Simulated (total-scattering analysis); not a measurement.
# Simulated diffraction from aqueous KI, 4.1 mol/kg

944 atoms of aqueous KI, 4.1 mol/kg at 300 K were simulated by classical molecular dynamics, Joung-Cheatham ions (J. Phys. Chem. B 112, 9020 (2008)); SPC/E water (Berendsen, Grigera and Straatsma, J. Phys. Chem. 91, 6269 (1987)). The density is 1.38 g/cm³. All curves are averages over 12.5 ps.

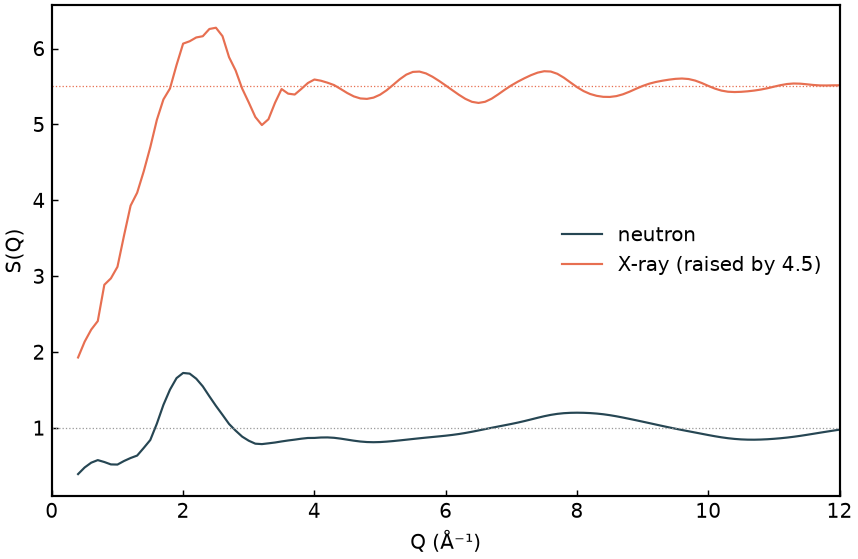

The X-ray curve is highest at Q = 2.46 Å⁻¹ (S ≈ 1.8), the neutron curve at 2.03 Å⁻¹ (S ≈ 1.7). The two differ because they weigh the pairs of atoms differently: I–O counts for 27 % with X-rays (at Q = 0, by the numbers of electrons) and 1 % with neutrons, H–H for 2 % and 45 %. For neutrons all hydrogen is taken as deuterium. A peak at 2.46 Å⁻¹, the first clear one of the X-ray curve, means a repeat length of 2π/2.46 = 2.55 Å. S(Q) may fall below zero in this (Faber–Ziman) form, because a smooth part from the difference between the atoms, ⟨f²⟩ − ⟨f⟩², is taken off first.

| pair (the largest shares) | share for X-rays at Q = 0 (%) | share for neutrons (%) |
| --- | --- | --- |
| H–H | 1.7 | 45.4 |
| O–H | 13.7 | 39.5 |
| O–O | 27.4 | 8.6 |
| I–O | 26.6 | 1.1 |
| K–O | 9.5 | 0.8 |
| I–H | 6.7 | 2.6 |

Cost of the run (LAMMPS, dynamics of 21800 steps in all, K11H300I11O150, 944 atoms): 64 s of wall time on 1 thread of Arm Neoverse V2, shared host.
